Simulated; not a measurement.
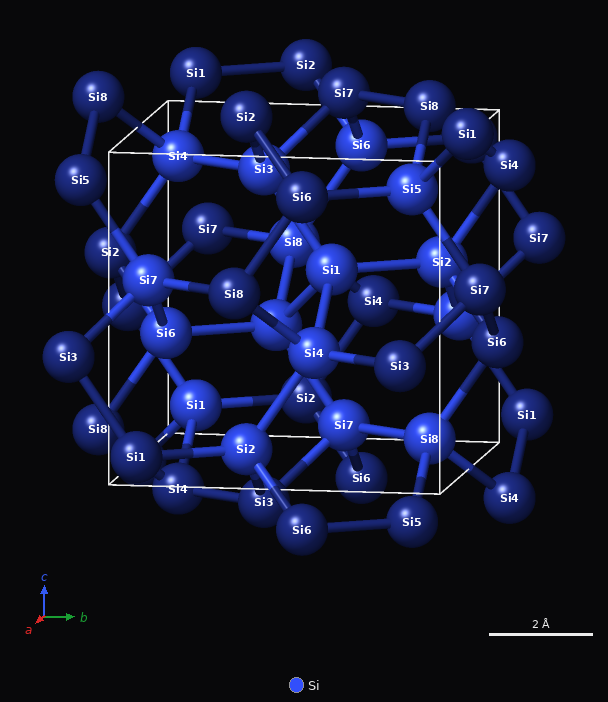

*The structure as given in the input (ball-and-stick view of the cell 2 times as large as that of the calculation, set on its symmetry axes, seen slightly off an axis; neighbours outside the cell are drawn fainter; atoms are numbered from 1 in the order of the input). An atom can appear more than once, as a periodic image.*

Near neighbours in the periodic cell (some may lie outside the picture): Si has 4 Si at 2.33 to 2.36 Å.

## Si: geometry relaxation (part 1 of 2)

The run: geometry relaxation of Si (Ia-3, 8 atoms in the cell). Method and program: DFT LDA, scalar-relativistic, plane waves, PAW, no spin polarisation.

The structure derives from an entry of the Crystallography Open Database. It belongs to a series of runs on one base structure; here: cell and atoms relaxed tightly for response. Figures and captions count atoms from 1; the log counts them from 0 in places.

### What the program printed
```
band count auto-derived: 25 (N_el = 32.0; filled up to band 16; 24 by the electrons, moments and atoms)
Engine: dft, x86_64-unknown-linux-gnu
Pseudopotentials: kind: paw
Pseudopotential: Si, paw, valence charge 4, recommended cutoff 420 eV (normal), Si.paw
Functional definition: SPW92
  exchange = slater_x
  correlation = pw_c
Crystal: 8 atoms, lattice volume = 141.628 Å³
Basis set: ecut = 420 eV, 2779 PW (Γ)
Bands: 25, of which v1, the nominal top of the filled ones, is band 16 counted from 1 (15 counted from 0)
Symmetry: 24 space group operations
Space group: Ia-3 (ITA 206), of the structure as read, at distance tolerance 5.2e-5 Å
k-points: 35 of 512
Non-local potential: Si, projectors of the file, l = 0: 2, l = 1: 2, l = 2: 2
PAW form: soft (Blöchl's): semilocal exchange-correlation on the pseudo side does not see the compensation charge
PAW frozen core: Si, regenerated for the run's functional, and the local potential with it (the file was generated under x = pbe(κ = 0.804, μ = 0.2195149727645171), c = pbe(β = 0.06672455060314922))
PAW one-centre angular grid: Si, 110 points (default); XC on 64 Gauss nodes
Initial density: superposition of atomic densities (neutral atoms: chi_scale 0, normalization atom), corrected by the library's trained network
Initial wavefunctions: pseudopotential atomic-orbital guess
Functional: x = slater, c = lda
SCF iter   1: F=—  HF=-4868.256011 eV  |F-HF|=—  |Δ(HF+E_count)|=         —  Δρ=3.98e-3  dr2=1.66e-2  ethr=1.77e-3  ⟨swp⟩=6.7  Hψ=4966  notcnv=0
preconditioner: auto → Kerker (q_TF=auto, 2.129 Å⁻¹)  [metal: Δε(μ)=0.227 eV  Ē_g=8.064 eV  σ=0.150 eV  W_gap=0.33  n_scr=18 (ndim 8)  ℏωp=17.7 eV  f_vac=0.000  D(μ)=1.04/eV (n_scr^D=0)]
SCF iter   2: F=—  HF=-4868.253683 eV  |F-HF|=—  |Δ(HF+E_count)|=   2.33e-3  Δρ=2.35e-3  dr2=6.06e-3  ethr=5.19e-5  ⟨swp⟩=1.4  Hψ=1171  notcnv=0
SCF iter   3: F=—  HF=-4868.251994 eV  |F-HF|=—  |Δ(HF+E_count)|=   1.69e-3  Δρ=1.75e-4  dr2=3.25e-5  ethr=1.89e-5  ⟨swp⟩=2.2  Hψ=1436  notcnv=0
SCF iter   4: F=—  HF=-4868.251990 eV  |F-HF|=—  |Δ(HF+E_count)|=   4.18e-6  Δρ=4.75e-5  dr2=2.77e-6  ethr=1.01e-7  ⟨swp⟩=2.1  Hψ=1488  notcnv=0
iter 5 did not close the SCF: its close was put off for the readings that it lacked (scf_convergence_deferred on its scf_iter line)
SCF iter   5: F=-4868.251990 eV  HF=-4868.251990 eV  |F-HF|=1.15e-8  |Δ(HF+E_count)|=   2.27e-7  Δρ=6.65e-6  dr2=7.34e-8  ethr=8.65e-9  ⟨swp⟩=2.0  Hψ=1434  notcnv=0
SCF iter   6: F=-4868.251990 eV  HF=-4868.251990 eV  |F-HF|=1.47e-10  |Δ(HF+E_count)|=   1.80e-9  Δρ=6.57e-7  dr2=7.58e-10  ethr=2.29e-10  ⟨swp⟩=4.0  Hψ=3762  notcnv=0
SCF 1 converged in 6 iterations: F = -4868.251990 eV  dr2 = 7.58e-10
  greatest PAW one-centre occupation: 0.646 electrons in one spin orbital (limit 2), on the Si atom at site 6 (counted from 0), in its partial waves of l = 0
relax step   1: F+E_penalty+E_count = -4868.25198971 eV  Δ(F+E_penalty+E_count) = +0.000e0 eV  max|allowed force component| = 1.893e-2 eV/Å  Δτ_max = 0.0000 Å  P = -0.013 GPa  Ω = 141.628 Å³  (6 SCF iters, dr2 threshold 1.00e-7 eV, accepted)
Crystal: 8 atoms, lattice volume = 141.547 Å³
Initial density: handed on by an earlier stage of this run
Initial wavefunctions: those handed on with the density
iter 1 solved again at ethr=7.57e-8 eV; its pass at ethr=3.10e-3 eV (dr2=2.42e-5 eV) is discarded
SCF iter   1: F=—  HF=-4868.252269 eV  |F-HF|=—  |Δ(HF+E_count)|=         —  Δρ=1.32e-4  dr2=2.92e-5  ethr=7.57e-8  ⟨swp⟩=2.8  Hψ=5057  notcnv=0
preconditioner: auto → Kerker (q_TF=auto, 2.129 Å⁻¹)  [metal: Δε(μ)=0.058 eV  Ē_g=8.058 eV  σ=0.150 eV  W_gap=0.10  n_scr=18 (ndim 8)  ℏωp=17.7 eV  f_vac=0.000  D(μ)=1.08/eV (n_scr^D=0)]
SCF iter   2: F=—  HF=-4868.252263 eV  |F-HF|=—  |Δ(HF+E_count)|=   5.11e-6  Δρ=7.15e-5  dr2=8.39e-6  ethr=7.57e-8  ⟨swp⟩=1.0  Hψ=875  notcnv=0
SCF iter   3: F=—  HF=-4868.252261 eV  |F-HF|=—  |Δ(HF+E_count)|=   2.87e-6  Δρ=5.24e-6  dr2=2.54e-8  ethr=2.62e-8  ⟨swp⟩=3.0  Hψ=1440  notcnv=0
SCF iter   4: F=-4868.252261 eV  HF=-4868.252261 eV  |F-HF|=2.00e-11  |Δ(HF+E_count)|=  9.87e-10  Δρ=7.08e-7  dr2=5.28e-10  ethr=7.00e-11  ⟨swp⟩=5.1  Hψ=3367  notcnv=0
SCF 2 converged in 4 iterations: F = -4868.252261 eV  dr2 = 5.28e-10
  greatest PAW one-centre occupation: 0.646 electrons in one spin orbital (limit 2), on the Si atom at site 7 (counted from 0), in its partial waves of l = 0
relax step   2: F+E_penalty+E_count = -4868.25226060 eV  Δ(F+E_penalty+E_count) = -2.709e-4 eV  max|allowed force component| = 9.979e-3 eV/Å  Δτ_max = 0.0012 Å  P = -0.001 GPa  Ω = 141.547 Å³  energy of the carried Pulay correction = +2.253e-5 eV  (4 SCF iters, dr2 threshold 2.24e-8 eV, accepted)
Crystal: 8 atoms, lattice volume = 141.486 Å³
iter 1 solved again at ethr=9.67e-8 eV; its pass at ethr=3.10e-3 eV (dr2=3.09e-5 eV) is discarded
SCF iter   1: F=—  HF=-4868.252380 eV  |F-HF|=—  |Δ(HF+E_count)|=         —  Δρ=1.46e-4  dr2=3.71e-5  ethr=9.67e-8  ⟨swp⟩=2.9  Hψ=4918  notcnv=0
preconditioner: auto → Kerker (q_TF=auto, 2.130 Å⁻¹)  [metal: Δε(μ)=0.070 eV  Ē_g=8.059 eV  σ=0.150 eV  W_gap=0.12  n_scr=18 (ndim 8)  ℏωp=17.7 eV  f_vac=0.000  D(μ)=1.09/eV (n_scr^D=0)]
SCF iter   2: F=—  HF=-4868.252373 eV  |F-HF|=—  |Δ(HF+E_count)|=   7.40e-6  Δρ=7.82e-5  dr2=1.04e-5  ethr=9.67e-8  ⟨swp⟩=1.0  Hψ=875  notcnv=0
SCF iter   3: F=—  HF=-4868.252369 eV  |F-HF|=—  |Δ(HF+E_count)|=   3.45e-6  Δρ=6.31e-6  dr2=4.71e-8  ethr=3.26e-8  ⟨swp⟩=3.0  Hψ=1436  notcnv=0
SCF iter   4: F=—  HF=-4868.252371 eV  |F-HF|=—  |Δ(HF+E_count)|=   1.54e-6  Δρ=1.24e-6  dr2=2.01e-9  ethr=1.94e-11  ⟨swp⟩=5.3  Hψ=3682  notcnv=0
SCF iter   5: F=-4868.252371 eV  HF=-4868.252371 eV  |F-HF|=4.55e-12  |Δ(HF+E_count)|=  3.78e-10  Δρ=1.26e-7  dr2=1.77e-11  ethr=6.27e-12  ⟨swp⟩=1.8  Hψ=2793  notcnv=0
SCF 3 converged in 5 iterations: F = -4868.252371 eV  dr2 = 1.77e-11
relax step   3: F+E_penalty+E_count = -4868.25237076 eV  Δ(F+E_penalty+E_count) = -1.102e-4 eV  max|allowed force component| = 7.627e-5 eV/Å  Δτ_max = 0.0013 Å  P = -0.008 GPa  Ω = 141.486 Å³  energy of the carried Pulay correction = +3.981e-5 eV  (5 SCF iters, dr2 threshold 6.22e-9 eV, accepted)
Crystal: 8 atoms, lattice volume = 141.467 Å³
iter 1 solved again at ethr=2.99e-10 eV; its pass at ethr=3.10e-3 eV (dr2=9.58e-8 eV) is discarded
SCF iter   1: F=—  HF=-4868.252376 eV  |F-HF|=—  |Δ(HF+E_count)|=         —  Δρ=7.86e-6  dr2=1.04e-7  ethr=2.99e-10  ⟨swp⟩=2.6  Hψ=4953  notcnv=0
preconditioner: auto → Kerker (q_TF=auto, 2.130 Å⁻¹)  [metal: Δε(μ)=0.069 eV  Ē_g=8.059 eV  σ=0.150 eV  W_gap=0.11  n_scr=18 (ndim 8)  ℏωp=17.7 eV  f_vac=0.000  D(μ)=1.09/eV (n_scr^D=0)]
SCF iter   2: F=—  HF=-4868.252376 eV  |F-HF|=—  |Δ(HF+E_count)|=   2.91e-8  Δρ=4.60e-6  dr2=3.69e-8  ethr=2.99e-10  ⟨swp⟩=1.0  Hψ=875  notcnv=0
SCF iter   3: F=—  HF=-4868.252376 eV  |F-HF|=—  |Δ(HF+E_count)|=   1.38e-8  Δρ=4.95e-7  dr2=3.77e-10  ethr=1.15e-10  ⟨swp⟩=2.1  Hψ=1439  notcnv=0
SCF iter   4: F=—  HF=-4868.252376 eV  |F-HF|=—  |Δ(HF+E_count)|=  6.46e-11  Δρ=7.92e-8  dr2=5.54e-12  ethr=1.18e-12  ⟨swp⟩=2.0  Hψ=1471  notcnv=0
SCF iter   5: F=-4868.252376 eV  HF=-4868.252376 eV  |F-HF|=1.82e-12  |Δ(HF+E_count)|=  3.64e-12  Δρ=8.05e-9  dr2=8.71e-14  ethr=1.00e-12  ⟨swp⟩=4.1  Hψ=2751  notcnv=0
SCF 4 converged in 5 iterations: F = -4868.252376 eV  dr2 = 8.71e-14
relax step   4: F+E_penalty+E_count = -4868.25237607 eV  Δ(F+E_penalty+E_count) = -5.310e-6 eV  max|allowed force component| = 1.155e-4 eV/Å  Δτ_max = 0.0000 Å  P = +0.006 GPa  Ω = 141.467 Å³  energy of the carried Pulay correction = +4.500e-5 eV  (5 SCF iters, accepted)
Initial wavefunctions: pseudopotential atomic-orbital guess (no wavefunctions were taken with the density)
iter 1 solved again at ethr=8.82e-8 eV; its pass at ethr=3.10e-3 eV (dr2=2.82e-5 eV) is discarded
SCF iter   1: F=—  HF=-4868.252311 eV  |F-HF|=—  |Δ(HF+E_count)|=         —  Δρ=1.47e-6  dr2=3.03e-10  ethr=8.82e-8  ⟨swp⟩=3.0  Hψ=7383  notcnv=0
eigensolver tolerance schedule: the retry pair's looser diagonalisation over-reported the residual by 93180.48 of it (diagonalisation noise at an unbounded share of the residual, at the tolerance the schedule requests for it); recorded, not acted on — ethr = c·dr2/N_el stays at c = 1.0e-1
SCF iter   2: F=—  HF=-4868.252312 eV  |F-HF|=—  |Δ(HF+E_count)|=   1.41e-6  Δρ=7.66e-7  dr2=6.88e-11  ethr=1.00e-12  ⟨swp⟩=3.1  Hψ=2070  notcnv=0
SCF iter   3: F=-4868.252312 eV  HF=-4868.252312 eV  |F-HF|=6.37e-12  |Δ(HF+E_count)|=  3.27e-10  Δρ=1.37e-7  dr2=2.29e-12  ethr=1.00e-12  ⟨swp⟩=6.3  Hψ=4661  notcnv=0
SCF 5 converged in 3 iterations: F = -4868.252312 eV  dr2 = 2.29e-12
relax step   5: F+E_penalty+E_count = -4868.25231198 eV  Δ(F+E_penalty+E_count) = +6.409e-5 eV  max|allowed force component| = 1.179e-4 eV/Å  Δτ_max = 0.0000 Å  P = +0.005 GPa  Ω = 141.467 Å³  stress off target by 5.06e-3 GPa  SCF on the basis re-selected at this cell (its energy is not comparable with the rows above)  (3 SCF iters)
```

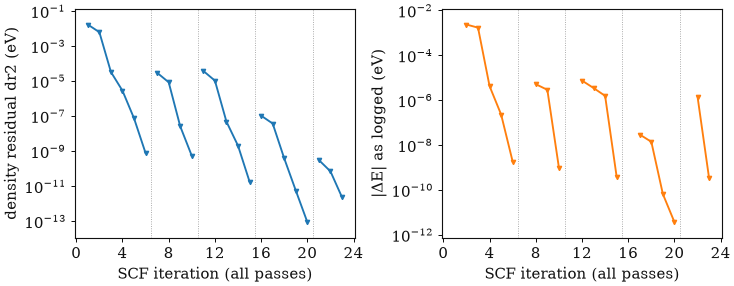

*Convergence of the self-consistent field: density residual dr2 and size of the energy change against the SCF iteration. The dotted lines part the SCF passes of the relaxation: geometry steps, rejected trials and re-solves on a re-selected basis.*

The 5 passes take 3 to 6 iterations each, 23 in all.

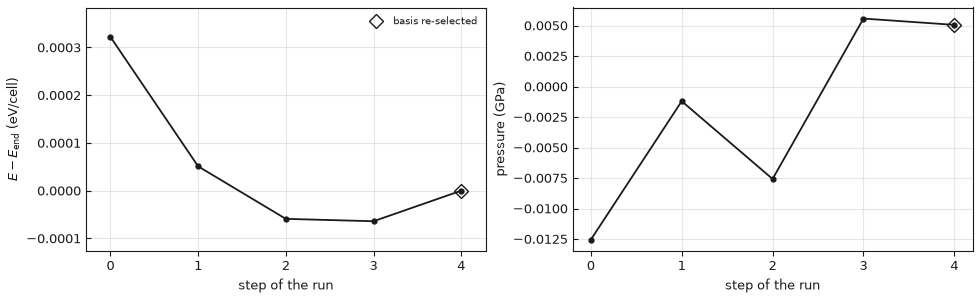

*Progress of the relaxation, step by step (the first geometry is step 0 here and step 1 in the log).*

No atom moves by more than 0.005 Å relative to the cell. The volume changes by −0.1 %, with a = b = c 6.567 → 6.565 Å (0.0 %). Among the contacts that change: Si1–Si5 2.326 → 2.330 Å. The space group stays Ia-3 (No. 206). After 3 geometry steps the energy has fallen by 0.4 meV per cell of the calculation. The largest force component goes from 0.019 to 0.00012 eV/Å. Pressure: −0.01 GPa at the start and 0.01 GPa at the end. A last SCF at the same geometry on a re-selected plane-wave basis shifts the energy by +0.1 meV per cell of the calculation. (Atoms are counted from 1 in the order of the input.)

```
basis re-selected at this cell: Δ(F+E_penalty+E_count) = +6.409e-5 eV, ΔP = -0.001 GPa vs the last step (what re-selecting the basis moved, of the pressure what is left beyond the Pulay correction that the steps carried, after the strain that the cell walked since its last selection, with what the two solves' SCF thresholds leave and, on support functions, any second-order correction that the steps lacked; it is no measure of the basis error at this ecutwfc). This SCF's stress stands 5.06e-3 GPa from its target on what of the cell is left free (relax.cell.stress_tol is 1.00e-2 GPa) and its largest allowed force component is 1.18e-4 eV/Å (relax.f_tol is 1.00e-3 eV/Å): within both
SCF converged after 3 iterations
Free energy (F): -4868.252312 eV
Harris-Foulkes:  -4868.252312 eV  (|F-HF|=6.37e-12)
Internal energy: -4868.164753 eV  (E = F + TS)
E sigma→0 (E₀):  -4868.208532 eV
Entropy (-TS):   -0.087559 eV (-10.945 meV/atom)
Fermi energy:    7.633115 eV
```

Time and hardware: a run of the LDA cell relaxation behind this (8 atoms in its input) needed 6.9 s of wall time on 4 threads of Intel Xeon 6975P-C (Granite Rapids), with a peak memory of 0.54 GiB. The command was `dft run input.yaml --threads 4 --pin off --max-ram 12288MiB --backend cpu --events-out ev --progress --plain --runs-dir out`. The host was shared, and the program was a development build.
